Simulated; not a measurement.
# Neighbours in KSbF₆, shell by shell

KSbF₆ (space group Ia3̄, No. 206), a = 10.264 Å. The picture shows the structure after relaxing cell and atoms with PBEsol.

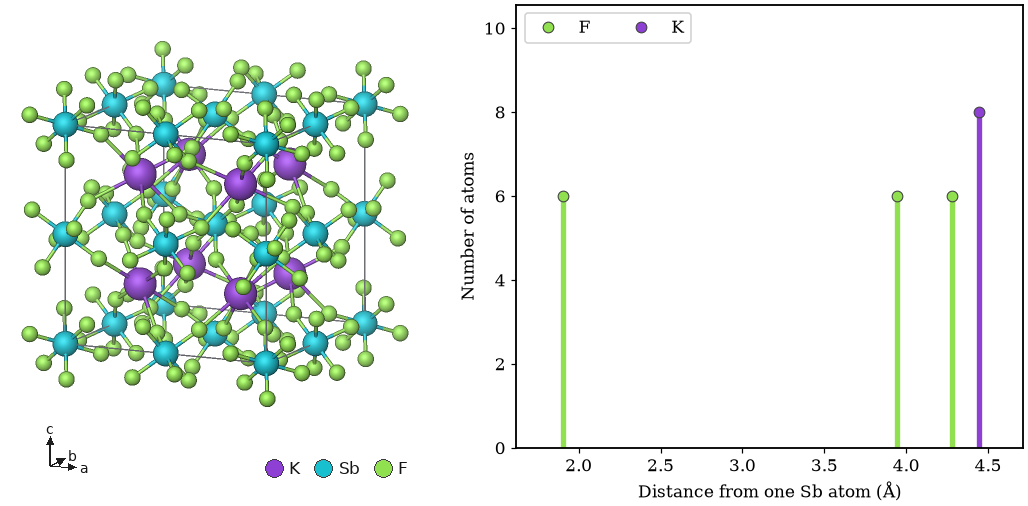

Counting outward from one Sb, the atoms come in shells: 6 F at 1.91 Å, 6 F at 3.94 Å, 6 F at 4.28 Å and 8 K at 4.44 Å. A pair distribution function has its peaks at these distances, each broadened by the atoms' motion.

| distance (Å) | element | atoms |
| --- | --- | --- |
| 1.906 | F | 6 |
| 3.944 | F | 6 |
| 4.282 | F | 6 |
| 4.444 | K | 8 |

The run says nothing on whether this crystal structure is the stable one.

The run (cell relaxation, PBEsol, KSbF6, 32 atoms, k-mesh 4×4×4, cutoff 420 eV) took 26 s on 4 threads of AMD EPYC 9R45 (Zen 5), shared host.
